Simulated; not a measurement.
# Geometry relaxation of LuAl₄RhSi₂ (part 1 of 2)

System: LuAl₄RhSi₂ (P4/mmm, 8 atoms in the cell).
Method: DFT PBE, scalar-relativistic, plane waves, PAW, no spin polarisation.

The structure derives from an entry of the Crystallography Open Database. It belongs to a series of runs on one base structure; here: Eu -> Lu on all its sites, cell and atoms relaxed.

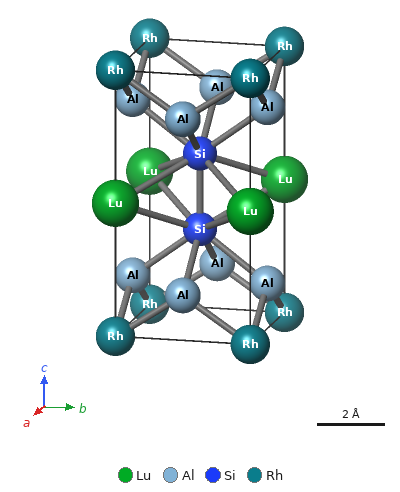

The starting structure (ball-and-stick view of the cell of the calculation, seen slightly off an axis). An atom can appear more than once, as a periodic image.

**Key numbers**

| quantity | value |
| --- | --- |
| outcome | converged |
| space group (tolerance 0.01 Å) | P4/mmm (123) |
| electrons treated | 62 |
| free energy | −24560.6682 eV |
| Fermi energy | 11.212 eV |
| gap on the k-point mesh | none (metallic) |
| pressure | 0.00 GPa |
| final volume | 140.02 Å³ |
| largest force (length of the vector) at the end | 0.003 eV/Å |
| final cell | a = 4.132 Å, b = 4.132 Å, c = 8.200 Å, α = 90.00°, β = 90.00°, γ = 90.00° |
| hardware | 8 threads of AMD EPYC (Zen 3), 32 GiB of memory available, shared host |
| wall time | 13 s (CPU time 89 s) |
| peak memory | 0.82 GiB |

**Input file**
```yaml
crystal:
  lattice:
    - [4.1595285465, 0.0, 0.0]
    - [0.0, 4.1595285465, 0.0]
    - [0.0, 0.0, 8.1908328625]
  atoms:
    - { symbol: Lu, position: [0.0, 0.0, 0.5] }
    - { symbol: Al, position: [0.0, 0.5, 0.1688354272] }
    - { symbol: Al, position: [0.5, 0.0, 0.1688354272] }
    - { symbol: Al, position: [0.0, 0.5, 0.8311645728] }
    - { symbol: Al, position: [0.5, 0.0, 0.8311645728] }
    - { symbol: Si, position: [0.5, 0.5, 0.3579869405] }
    - { symbol: Si, position: [0.5, 0.5, 0.6420130595] }
    - { symbol: Rh, position: [0.0, 0.0, 0.0] }
basis:
  ecutwfc: 420
kpoints:
  mp_grid: { grid: [8, 8, 4] }
hamiltonian:
  xc: pbe
scf:
  occupations: { method: gaussian, width: 0.05 }
output:
  forces: true
  stress: true
  eigenvalues: true
relax:
  adjacent_minimum: "off"
  f_tol: 0.01
  max_steps: 50
  cell: { stress_tol: 0.1 }
```

Run as:
```bash
dft run input.yaml --threads 8 --pin off --max-ram 14336MiB --backend cpu --events-out ev --progress --plain --runs-dir out
```

**Output**
```
Engine: dft, x86_64-unknown-linux-gnu
Pseudopotentials: kind: paw
Pseudopotential: Lu, paw, valence charge 25, recommended cutoff 420 eV (normal), Lu.paw
Pseudopotential: Al, paw, valence charge 3, recommended cutoff 420 eV (normal), Al.paw
Pseudopotential: Si, paw, valence charge 4, recommended cutoff 420 eV (normal), Si.paw
Pseudopotential: Rh, paw, valence charge 17, recommended cutoff 420 eV (normal), Rh.paw
Functional definition: PBE
  parameter kappa = 0.804
  parameter beta = 0.06672455060314922
  exchange = pbe_x(kappa = kappa, mu = beta*pi^2/3)
  correlation = pbe_c(beta = beta)
Crystal: 8 atoms, lattice volume = 141.715 Å³
Basis set: ecut = 420 eV, 2747 PW (Γ), exchange–correlation on 60×60×120 points (8 copies of the dense FFT grid, shifted against one another)
Bands: 39, of which v1, the nominal top of the filled ones, is band 31 counted from 1 (30 counted from 0)
Symmetry: 16 space group operations
Space group: P4/mmm (ITA 123), of the structure as read, at distance tolerance 5.2e-5 Å
k-points: 45 of 256
Non-local potential: Lu, projectors of the file, l = 0: 3, l = 1: 2, l = 2: 2, l = 3: 3
Non-local potential: Al, projectors of the file, l = 0: 2, l = 1: 2, l = 2: 1
Non-local potential: Si, projectors of the file, l = 0: 2, l = 1: 2, l = 2: 2
Non-local potential: Rh, projectors of the file, l = 0: 3, l = 1: 2, l = 2: 2, l = 3: 1
PAW form: soft (Blöchl's): semilocal exchange-correlation on the pseudo side does not see the compensation charge
PAW one-centre angular grid: Lu, 590 points (default); XC on 64 Gauss nodes
PAW one-centre angular grid: Al, 110 points (default); XC on 64 Gauss nodes
PAW one-centre angular grid: Si, 110 points (default); XC on 64 Gauss nodes
PAW one-centre angular grid: Rh, 590 points (default); XC on 64 Gauss nodes
Initial density: superposition of atomic densities (neutral atoms: chi_scale 0, normalization atom), corrected by the library's trained network
Initial wavefunctions: pseudopotential atomic-orbital guess
Functional: x = pbe(κ = 0.804, μ = 0.2195149727645171), c = pbe(β = 0.06672455060314922)
SCF iter   1: F=—  HF=-24560.657694 eV  |F-HF|=—  |Δ(HF+E_count)|=         —  Δρ=3.03e-3  dr2=5.88e-2  ethr=1.77e-3  ⟨swp⟩=9.4  Hψ=9519  notcnv=0  defer=1
preconditioner: auto → Kerker (q_TF=auto, 2.377 Å⁻¹)  [metal: Δε(μ)=0.020 eV  Ē_g=6.833 eV  σ=0.050 eV  W_gap=0.22  n_scr=38 (ndim 8)  ℏωp=21.2 eV  f_vac=0.000  D(μ)=4.64/eV (n_scr^D=38)]
SCF iter   2: F=—  HF=-24560.654943 eV  |F-HF|=—  |Δ(HF+E_count)|=   2.75e-3  Δρ=1.80e-3  dr2=1.45e-2  ethr=9.48e-5  ⟨swp⟩=2.5  Hψ=3325  notcnv=0  defer=20
SCF iter   3: F=—  HF=-24560.653940 eV  |F-HF|=—  |Δ(HF+E_count)|=   1.00e-3  Δρ=8.63e-4  dr2=5.59e-3  ethr=2.34e-5  ⟨swp⟩=2.2  Hψ=2515  notcnv=0  defer=20
SCF iter   4: F=—  HF=-24560.653173 eV  |F-HF|=—  |Δ(HF+E_count)|=   7.67e-4  Δρ=3.57e-4  dr2=5.98e-4  ethr=9.02e-6  ⟨swp⟩=2.1  Hψ=2584  notcnv=0  defer=20
SCF iter   5: F=—  HF=-24560.653096 eV  |F-HF|=—  |Δ(HF+E_count)|=   7.73e-5  Δρ=2.33e-4  dr2=8.45e-5  ethr=9.65e-7  ⟨swp⟩=2.0  Hψ=2795  notcnv=0  defer=20
SCF iter   6: F=—  HF=-24560.653258 eV  |F-HF|=—  |Δ(HF+E_count)|=   1.62e-4  Δρ=7.61e-5  dr2=1.52e-5  ethr=1.36e-7  ⟨swp⟩=2.0  Hψ=2779  notcnv=0  defer=20
SCF iter   7: F=—  HF=-24560.653254 eV  |F-HF|=—  |Δ(HF+E_count)|=   3.38e-6  Δρ=2.93e-5  dr2=1.44e-6  ethr=2.45e-8  ⟨swp⟩=2.1  Hψ=2812  notcnv=0  defer=20
SCF iter   8: F=—  HF=-24560.653254 eV  |F-HF|=—  |Δ(HF+E_count)|=   2.84e-7  Δρ=1.91e-5  dr2=6.45e-7  ethr=2.33e-9  ⟨swp⟩=2.4  Hψ=3150  notcnv=0  defer=20
SCF iter   9: F=-24560.653254 eV  HF=-24560.653254 eV  |F-HF|=7.39e-9  |Δ(HF+E_count)|=   5.81e-8  Δρ=3.94e-6  dr2=2.86e-8  ethr=1.61e-10  ⟨swp⟩=12.4  Hψ=12074  notcnv=0
SCF 1 converged in 9 iterations: F = -24560.653254 eV  dr2 = 2.86e-8
  greatest PAW one-centre occupation: 1.000 electrons in one spin orbital (limit 2), on the Rh atom at site 7 (counted from 0), in its partial waves of l = 0
relax step   1: F+E_penalty+E_count = -24560.65325441 eV  Δ(F+E_penalty+E_count) = +0.000e0 eV  max|allowed force component| = 2.203e-1 eV/Å  Δτ_max = 0.0000 Å  P = -0.919 GPa  Ω = 141.715 Å³  (9 SCF iters, dr2 threshold 1.00e-7 eV, accepted)
Crystal: 8 atoms, lattice volume = 140.101 Å³
Basis set: ecut = 420 eV, 2731 PW (Γ), exchange–correlation on 60×60×120 points (8 copies of the dense FFT grid, shifted against one another)
Initial density: handed on by an earlier stage of this run
Initial wavefunctions: those handed on with the density
iter 1 solved again at ethr=1.21e-4 eV; its pass at ethr=3.10e-3 eV (dr2=7.49e-2 eV) is discarded
SCF iter   1: F=—  HF=-24560.675862 eV  |F-HF|=—  |Δ(HF+E_count)|=         —  Δρ=2.74e-3  dr2=7.39e-2  ethr=1.21e-4  ⟨swp⟩=2.2  Hψ=9875  notcnv=0
preconditioner: auto → Kerker (q_TF=auto, 2.382 Å⁻¹)  [metal: Δε(μ)=0.006 eV  Ē_g=6.829 eV  σ=0.050 eV  W_gap=0.07  n_scr=38 (ndim 8)  ℏωp=21.3 eV  f_vac=0.000  D(μ)=4.04/eV (n_scr^D=36)]
SCF iter   2: F=—  HF=-24560.670475 eV  |F-HF|=—  |Δ(HF+E_count)|=   5.39e-3  Δρ=1.58e-3  dr2=1.46e-2  ethr=1.19e-4  ⟨swp⟩=3.2  Hψ=2462  notcnv=0
SCF iter   3: F=—  HF=-24560.669000 eV  |F-HF|=—  |Δ(HF+E_count)|=   1.47e-3  Δρ=7.19e-4  dr2=5.95e-3  ethr=2.36e-5  ⟨swp⟩=2.1  Hψ=2928  notcnv=0
SCF iter   4: F=—  HF=-24560.668145 eV  |F-HF|=—  |Δ(HF+E_count)|=   8.55e-4  Δρ=3.21e-4  dr2=8.48e-4  ethr=9.60e-6  ⟨swp⟩=2.0  Hψ=2518  notcnv=0
SCF iter   5: F=—  HF=-24560.668043 eV  |F-HF|=—  |Δ(HF+E_count)|=   1.02e-4  Δρ=1.79e-4  dr2=6.17e-5  ethr=1.37e-6  ⟨swp⟩=2.0  Hψ=2560  notcnv=0
SCF iter   6: F=—  HF=-24560.668161 eV  |F-HF|=—  |Δ(HF+E_count)|=   1.18e-4  Δρ=1.30e-4  dr2=3.79e-5  ethr=9.96e-8  ⟨swp⟩=2.1  Hψ=3060  notcnv=0
SCF iter   7: F=—  HF=-24560.668154 eV  |F-HF|=—  |Δ(HF+E_count)|=   6.41e-6  Δρ=2.82e-5  dr2=1.07e-6  ethr=6.11e-8  ⟨swp⟩=2.0  Hψ=2853  notcnv=0
SCF iter   8: F=—  HF=-24560.668154 eV  |F-HF|=—  |Δ(HF+E_count)|=   3.55e-7  Δρ=1.38e-5  dr2=3.03e-7  ethr=1.29e-9  ⟨swp⟩=11.7  Hψ=11496  notcnv=0
SCF iter   9: F=-24560.668154 eV  HF=-24560.668154 eV  |F-HF|=4.45e-8  |Δ(HF+E_count)|=   1.58e-7  Δρ=5.91e-6  dr2=4.01e-8  ethr=4.88e-10  ⟨swp⟩=5.5  Hψ=7359  notcnv=0
SCF 2 converged in 9 iterations: F = -24560.668154 eV  dr2 = 4.01e-8
relax step   2: F+E_penalty+E_count = -24560.66815389 eV  Δ(F+E_penalty+E_count) = -1.490e-2 eV  max|allowed force component| = 5.913e-2 eV/Å  Δτ_max = 0.0178 Å  P = -0.008 GPa  Ω = 140.101 Å³  energy of the carried Pulay correction = +5.465e-4 eV  (9 SCF iters, dr2 threshold 8.00e-7 eV, accepted)
Crystal: 8 atoms, lattice volume = 140.016 Å³
iter 1 solved again at ethr=3.48e-6 eV; its pass at ethr=3.10e-3 eV (dr2=2.16e-3 eV) is discarded
SCF iter   1: F=—  HF=-24560.668787 eV  |F-HF|=—  |Δ(HF+E_count)|=         —  Δρ=4.49e-4  dr2=2.12e-3  ethr=3.48e-6  ⟨swp⟩=2.4  Hψ=8705  notcnv=0
preconditioner: auto → Kerker (q_TF=auto, 2.382 Å⁻¹)  [metal: Δε(μ)=0.008 eV  Ē_g=6.833 eV  σ=0.050 eV  W_gap=0.09  n_scr=38 (ndim 8)  ℏωp=21.3 eV  f_vac=0.000  D(μ)=4.35/eV (n_scr^D=38)]
SCF iter   2: F=—  HF=-24560.668637 eV  |F-HF|=—  |Δ(HF+E_count)|=   1.50e-4  Δρ=2.78e-4  dr2=5.52e-4  ethr=3.41e-6  ⟨swp⟩=1.2  Hψ=1765  notcnv=0
SCF iter   3: F=—  HF=-24560.668580 eV  |F-HF|=—  |Δ(HF+E_count)|=   5.65e-5  Δρ=2.05e-4  dr2=1.83e-4  ethr=8.91e-7  ⟨swp⟩=2.0  Hψ=2997  notcnv=0
SCF iter   4: F=—  HF=-24560.668674 eV  |F-HF|=—  |Δ(HF+E_count)|=   9.35e-5  Δρ=6.82e-5  dr2=3.75e-6  ethr=2.94e-7  ⟨swp⟩=2.0  Hψ=2700  notcnv=0
SCF iter   5: F=—  HF=-24560.668673 eV  |F-HF|=—  |Δ(HF+E_count)|=   4.66e-7  Δρ=3.86e-5  dr2=1.64e-6  ethr=6.04e-9  ⟨swp⟩=2.3  Hψ=3217  notcnv=0
SCF iter   6: F=—  HF=-24560.668673 eV  |F-HF|=—  |Δ(HF+E_count)|=   1.94e-7  Δρ=2.54e-5  dr2=9.89e-7  ethr=2.64e-9  ⟨swp⟩=2.2  Hψ=3216  notcnv=0
SCF iter   7: F=-24560.668673 eV  HF=-24560.668673 eV  |F-HF|=1.22e-7  |Δ(HF+E_count)|=   2.62e-7  Δρ=1.57e-5  dr2=1.81e-7  ethr=3.52e-10  ⟨swp⟩=7.2  Hψ=11424  notcnv=0
SCF 3 converged in 7 iterations: F = -24560.668673 eV  dr2 = 1.81e-7
relax step   3: F+E_penalty+E_count = -24560.66867277 eV  Δ(F+E_penalty+E_count) = -5.189e-4 eV  max|allowed force component| = 3.239e-3 eV/Å  Δτ_max = 0.0041 Å  P = +0.002 GPa  Ω = 140.016 Å³  energy of the carried Pulay correction = +5.756e-4 eV  (7 SCF iters, dr2 threshold 2.18e-7 eV, accepted)
Initial wavefunctions: pseudopotential atomic-orbital guess (no wavefunctions were taken with the density)
iter 1 solved again at ethr=1.99e-7 eV; its pass at ethr=3.10e-3 eV (dr2=1.23e-4 eV) is discarded
SCF iter   1: F=—  HF=-24560.668034 eV  |F-HF|=—  |Δ(HF+E_count)|=         —  Δρ=2.32e-5  dr2=2.64e-7  ethr=1.99e-7  ⟨swp⟩=4.2  Hψ=15397  notcnv=0
preconditioner: auto → Kerker (q_TF=auto, 2.382 Å⁻¹)  [metal: Δε(μ)=0.008 eV  Ē_g=6.834 eV  σ=0.050 eV  W_gap=0.09  n_scr=38 (ndim 8)  ℏωp=21.3 eV  f_vac=0.000  D(μ)=4.47/eV (n_scr^D=38)]
SCF iter   2: F=—  HF=-24560.668150 eV  |F-HF|=—  |Δ(HF+E_count)|=   1.16e-4  Δρ=1.26e-5  dr2=8.31e-8  ethr=4.26e-10  ⟨swp⟩=3.0  Hψ=4303  notcnv=0
SCF iter   3: F=—  HF=-24560.668150 eV  |F-HF|=—  |Δ(HF+E_count)|=   6.17e-8  Δρ=4.82e-6  dr2=5.21e-8  ethr=1.34e-10  ⟨swp⟩=2.3  Hψ=3202  notcnv=0
SCF iter   4: F=—  HF=-24560.668150 eV  |F-HF|=—  |Δ(HF+E_count)|=   1.68e-8  Δρ=1.19e-6  dr2=6.82e-9  ethr=8.41e-11  ⟨swp⟩=2.8  Hψ=3639  notcnv=0
SCF iter   5: F=—  HF=-24560.668150 eV  |F-HF|=—  |Δ(HF+E_count)|=  4.66e-10  Δρ=9.66e-7  dr2=2.85e-9  ethr=1.10e-11  ⟨swp⟩=2.0  Hψ=2563  notcnv=0
SCF iter   6: F=—  HF=-24560.668150 eV  |F-HF|=—  |Δ(HF+E_count)|=  2.18e-11  Δρ=7.28e-7  dr2=1.47e-9  ethr=4.60e-12  ⟨swp⟩=2.0  Hψ=2836  notcnv=0
SCF iter   7: F=-24560.668150 eV  HF=-24560.668150 eV  |F-HF|=1.09e-11  |Δ(HF+E_count)|=  8.73e-11  Δρ=1.85e-7  dr2=6.86e-11  ethr=1.00e-12  ⟨swp⟩=5.4  Hψ=9697  notcnv=0
SCF 4 converged in 7 iterations: F = -24560.668150 eV  dr2 = 6.86e-11
relax step   4: F+E_penalty+E_count = -24560.66815035 eV  Δ(F+E_penalty+E_count) = +5.224e-4 eV  max|allowed force component| = 3.245e-3 eV/Å  Δτ_max = 0.0000 Å  P = -0.002 GPa  Ω = 140.016 Å³  stress off target by 3.14e-2 GPa  SCF on the basis re-selected at this cell (its energy is not comparable with the rows above)  (7 SCF iters)
```

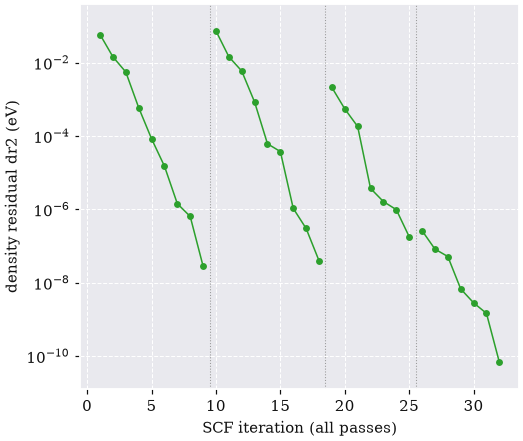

Convergence of the self-consistent field: density residual dr2 against the SCF iteration. The dotted lines part the SCF passes of the relaxation: geometry steps, rejected trials and re-solves on a re-selected basis. The passes take 9, 9, 7 and 7 iterations.
